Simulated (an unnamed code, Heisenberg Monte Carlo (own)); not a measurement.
# Cobalt: checking a spin model with pencil and paper

Given the computed couplings of Cobalt, work out by hand what they imply, and check the program's own numbers.

Main program and level: unnamed code; PBEsol; plane-wave spin-polarised DFT, collinear, default PAW files, exchange couplings from one run's states.

In doubt: warnings of the run leave room for a lower electronic state (unnamed code), so energies may not be the lowest and differences between runs may mislead; couplings from runs with rigid moments are approximate, which bears on exchange couplings and what follows from them.

### 1. The structure

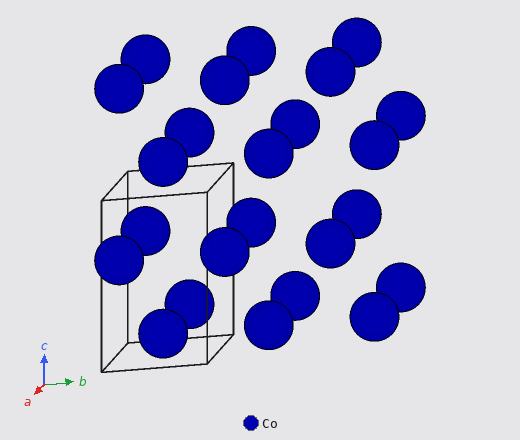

The cell as given, slightly off an axis (cobalt blue). 2×3×2 cells are drawn.

As a file:

```cif
data_structure
_symmetry_space_group_name_H-M 'P 1'
_symmetry_Int_Tables_number 1
_cell_length_a 2.5074
_cell_length_b 2.5074
_cell_length_c 4.0699
_cell_angle_alpha 90.000
_cell_angle_beta 90.000
_cell_angle_gamma 120.000
_cell_volume 22.16
loop_
_atom_site_label
_atom_site_type_symbol
_atom_site_fract_x
_atom_site_fract_y
_atom_site_fract_z
_atom_site_occupancy
Co1 Co 0.33333 0.66667 0.25000 1
Co2 Co 0.66667 0.33333 0.75000 1
```

### 2. Given

input.yaml

```yaml
crystal:
  lattice:
    - [2.5074, 0.0, 0.0]
    - [-1.2537, 2.1714720974, 0.0]
    - [0.0, 0.0, 4.0699]
  atoms:
    - { symbol: Co, position: [0.3333333333, 0.6666666667, 0.25], spin: 1.7 }
    - { symbol: Co, position: [0.6666666667, 0.3333333333, 0.75], spin: 1.7 }
magnetization:
  spin_polarized: true
kpoints:
  mp_grid: { grid: [18, 18, 10] }
  band_path:
    path:
      - [0.0, 0.0, 0.0]
      - [0.5, 0.0, 0.0]
      - [0.3333333333, 0.3333333333, 0.0]
      - [0.0, 0.0, 0.0]
      - [0.0, 0.0, 0.5]
      - [0.5, 0.0, 0.5]
      - [0.3333333333, 0.3333333333, 0.5]
    npoints: 11
hamiltonian:
  xc: pbesol
scf:
  occupations: { method: fermi_dirac, width: 0.15 }
  lower_state_search: "off"
output:
  write_bands: true
  eigenstates:
    nscf_kmesh: { grid: [18, 18, 10] }
    top_band: c34
    exchange_couplings: { magnetic: [{ species: Co }], moments: constrained }
checkpoint:
  read: ground.run
```

Started as:

```console
$ dft run input.yaml --threads 2 --pin off --max-ram 5120MiB --backend cpu --events-out ev --progress --plain --runs-dir out
```

Numbers of over 12 decimals in the logs are rounded to 6 here.

The log of the run:

```text
[...]
k-point 0 ↑: bands = [... 13 lower, 15.8035, 15.8035, 16.1572, 16.1572, 17.2286, 17.2286, 17.7834, 24.0977, ... 2 higher]
  k-point 1 ↑: bands = [... 13 lower, 15.7768, 15.7768, 16.2192, 16.2192, 17.2234, 17.2234, 17.3854, 24.6956, ... 2 higher]
  k-point 2 ↑: bands = [... 13 lower, 15.7051, 15.7051, 16.3706, 16.3706, 16.5446, 17.2016, 17.2016, 26.1634, ... 2 higher]
  k-point 221 ↓: bands = [... 13 lower, 16.3332, 17.8803, 17.8803, 19.1252, 19.1252, 24.2329, 24.2329, 25.9092, ... 2 higher]
[key lines of the parts left out:]
SCF converged after 2 iterations
Magnetization: 3.2134 μB (18.6067 up, 15.3933 down)
Free energy (F): -10185.991026 eV
Fermi energy:    18.064088 eV
```

Wall time 27 min (2 threads of Arm Neoverse V1, shared host); peak memory 1.5 GiB; 53 min of CPU time.

This run about the ferromagnetic state, at constrained moments, gave the couplings below. The convention is E = −Σ J_ij e_i·e_j over ordered pairs of unit vectors, so every pair counts twice and J > 0 favours parallel moments. The Co atoms that carry the moments see the same couplings, so one of them stands for all; s is +1 for neighbours whose moment is parallel in this state and −1 for opposed ones.

| distance (Å) | neighbours z | s | J (meV) |
| --- | --- | --- | --- |
| 2.50 | 6 | +1 | 17.1 |
| 2.51 | 6 | +1 | 16.2 |
| 3.54 | 6 | +1 | 1.55 |
| 4.07 | 2 | +1 | 3.9 |
| 4.34 | 12 | +1 | 0.979 |
| 4.34 | 6 | +1 | 1.3 |
| 4.78 | 12 | +1 | -1 |
| 5.01 | 6 | +1 | -2 |
| 5.60 | 12 | +1 | 0.223 |
| 5.95 | 12 | +1 | -0.00557 |
| 6.14 | 6 | +1 | 0.366 |
| 6.27 | 6 | +1 | -0.011 |
| 6.46 | 12 | +1 | 0.0783 |
| 6.63 | 12 | +1 | -0.297 |
| 6.63 | 12 | +1 | -0.392 |

Shells beyond 6.63 Å are left out: from this cut on the running sum stays, over the next shells, within 2.5 % of the sum out to 7.9 Å, so closeness to the program's value is partly built in; the exercise shows the formula.

### 3. Mean-field temperature

In mean field each spin sees h = 2 J₀ m along its own direction, with J₀ = Σ z s J (the 2 comes from counting each pair twice). For classical unit spins m = coth x − 1/x with x = h/k_BT, which is x/3 for small x, so order sets in at k_BT = 2 J₀/3.

| distance (Å) | z × s × J | term (meV) | running J₀ (meV) | 2 J₀/3k_B (K) |
| --- | --- | --- | --- | --- |
| 2.50 | 6 × (+1) × (17.1) | 103 | 103 | 794 |
| 2.51 | 6 × (+1) × (16.2) | 97.2 | 200 | 1546 |
| 3.54 | 6 × (+1) × (1.55) | 9.3 | 209 | 1618 |
| 4.07 | 2 × (+1) × (3.9) | 7.8 | 217 | 1678 |
| 4.34 | 12 × (+1) × (0.979) | 11.7 | 229 | 1769 |
| 4.34 | 6 × (+1) × (1.3) | 7.80 | 236 | 1829 |
| 4.78 | 12 × (+1) × (-1) | -12 | 224 | 1736 |
| 5.01 | 6 × (+1) × (-2) | -12 | 212 | 1644 |
| 5.60 | 12 × (+1) × (0.223) | 2.68 | 215 | 1664 |
| 5.95 | 12 × (+1) × (-0.00557) | -0.0668 | 215 | 1664 |
| 6.14 | 6 × (+1) × (0.366) | 2.20 | 217 | 1681 |
| 6.27 | 6 × (+1) × (-0.011) | -0.066 | 217 | 1680 |
| 6.46 | 12 × (+1) × (0.0783) | 0.940 | 218 | 1688 |
| 6.63 | 12 × (+1) × (-0.297) | -3.56 | 215 | 1660 |
| 6.63 | 12 × (+1) × (-0.392) | -4.70 | 210 | 1624 |

With k_B = 0.08617 meV/K: T = 2 × 209.9 / (3 × 0.08617) = 1624 K. The program, summing all shells, gives 1650 K.

### 4. A check against total energies

The energy of a collinear order is −Σ z s J a spin, with the signs s of that order. Summed by program over every pair out to 7.9 Å, against the free energies of self-consistent runs at a smearing of 0.15 eV (meV a magnetic atom, above «ferro ++»; q in fractions of the reciprocal vectors of the smallest cell):

| typed order | from the couplings | self-consistent | largest moment (μB) |
| --- | --- | --- | --- |
| antiferro q=(0,0,1/2) +−+− | 116 | 104 | 1.40 |

### 5. Outcome

```json
{
 "J₀ from the table": "210 meV",
 "mean-field temperature by hand": "1624 K",
 "mean-field temperature of the program": "1650 K"
}
```

**Reading.** The table gives J₀ = 210 meV and a mean-field temperature of 1624 K, 1.6 % from the program's value. Summed by distance, the neighbours at 2.50 Å support the order most, with 103 meV. The negative terms, 6 of 15, work against the order and lower J₀ by 32.4 meV together. The couplings miss the energies of the other orders by up to 12 %; leaving out the last 1 Å of pairs moves the sums by up to 0.151 meV. Fluctuations lower the estimate: 1237 K by Tyablikov, 1236 K by Monte Carlo (own code), smoothed heat-capacity peak and 1374 K by its susceptibility peak, against 1650 K in mean field.

To bear in mind: In sibling runs with other settings (the kind of rotation; 1 of 1 at rigid moments) this order has 1444 K in mean field. This exercise is set only for crystals whose listed pairs give the program's mean-field value within 4 %, so that agreement is no test of the method. Temperatures are for classical spins of fixed length. Moments collapsed or turned in other starts, so a Heisenberg model is a rough guide here. The cell is a database entry; whether it is the phase that this substance takes at low temperature was not checked, so the results belong to this structure alone. The program's own search for lower states was off in the run that this rests on.

[Logs and program files are shortened in this print: banners, set-up blocks, solver, clock and traceback lines can be left out without a mark of their own.]

[Logs are printed without paths, hosts, clocks, repeated set-up lines and the standing remarks that a program may print on its own settings, such as how far it seeks lower states.]

[Hosts, paths, dates, database ids (printed as entryN), source tags and the programs' standing remarks are cut or masked in the printed files.]

[Where a cell is said to come from a database of computed structures, the database is the Materials Project.]
